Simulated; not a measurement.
**H$_{2}$S: single-point calculation**

- system: H$_{2}$S
- method: RHF-CCSD(T), frozen core/def2-QZVPP

The geometry comes from this level: PBE0-D4/def2-TZVP.

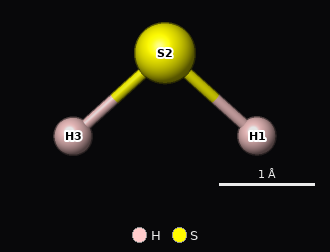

Figure 1. The structure as given in the input (ball-and-stick view, seen at a tilt; atoms are numbered from 1 in the order of the input). Bond lengths as drawn: H–S 1.34 Å.

Input
```yaml
crystal:
  periodic: [false, false, false]
  atoms:
    - {symbol: H, position_ang: [0.103237, -0.045828, 2.419251]}
    - {symbol: S, position_ang: [-1.042379, -0.597133, 1.991619]}
    - {symbol: H, position_ang: [-0.425127, -1.732259, 1.631437]}
basis:
  gaussian: {orbitals: "def2-QZVPP.json"}
correlation: {method: ccsd_t}
```

Machine: 8 threads of Intel Xeon, 31 GiB of memory available, shared host.

Run as:
```bash
dft run in.yaml --threads 8 --pin off --events-out ev --progress --plain --max-ram 19148MiB
```

Log
```
Functional definition: HF
  name "HF"
  cite "Fock, Z. Phys. 61, 126 (1930) doi:10.1007/BF01340294"
  parent pbe
  exchange = exact_x
  correlation = 0
760 factors; integrals over basis functions are off by at most 1.3e-3 eV
mean field evaluation 1: about -10849.1308 eV, gradient 1.1e1 eV
mean field evaluation 2: about -10849.1312 eV, gradient 1.1e1 eV
mean field evaluation 4: about -10849.6934 eV, gradient 1.5e0 eV
mean field evaluation 8: about -10849.7086 eV, gradient 2.9e-5 eV
mean field evaluation 16: about -10849.7075 eV, gradient 3.8e-1 eV
mean field -10849.70858985 eV, -398.7194364803 hartree, gradient 7.9e-6 eV, S^2 0.000000; 0 other end points of the search recorded, 0 dependent functions left out
5 core orbitals not correlated: weight in the atoms' cores, before any rotation towards them, 1.000 or more for the frozen orbitals, at most 0.000 for the correlated occupied ones
reference -10849.70858985 eV, -398.7194364803 hartree; 4, 4 occupied and 121, 121 virtual orbitals, 760 factors
second order -5.64267417 eV of doubles, -0.00000000 eV of singles
cycle   1  -6.06062000 eV  change   -4.2e-1 eV  update   4.9e-2
cycle   2  -6.23080068 eV  change   -1.7e-1 eV  update   1.5e-2
cycle   3  -6.24169756 eV  change   -1.1e-2 eV  update   4.3e-3
cycle   4  -6.24056695 eV  change    1.1e-3 eV  update   1.2e-3
cycle   5  -6.24020168 eV  change    3.7e-4 eV  update   2.7e-4
cycle   6  -6.24015236 eV  change    4.9e-5 eV  update   8.0e-5
cycle   7  -6.24015275 eV  change   -3.9e-7 eV  update   2.3e-5
cycle   8  -6.24015385 eV  change   -1.1e-6 eV  update   6.4e-6
```

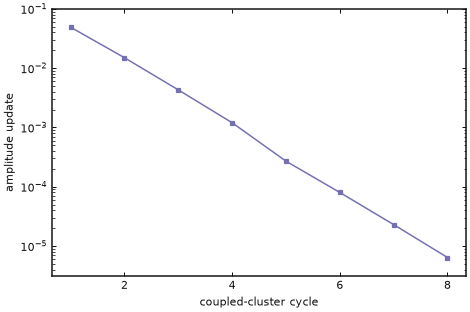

Figure 2. Convergence of the coupled-cluster equations: amplitude update against the coupled-cluster cycle. The residual falls at every step.

```
perturbative correction -0.25741170 eV, -0.0094597054 hartree
Total energy: -10856.20615540 eV, -398.9582176100 hartree
```

Key numbers

- outcome: converged
- total energy: −10856.2062 eV
- mean-field energy: −10849.7086 eV
- CCSD correlation: −6.2402 eV
- (T) correction: −0.2574 eV
- T1 diagnostic: 0.010
- SCF solution under orbital rotations: stable
- wall time: 0.65 s (CPU time 3.3 s)
- peak memory: 0.61 GiB
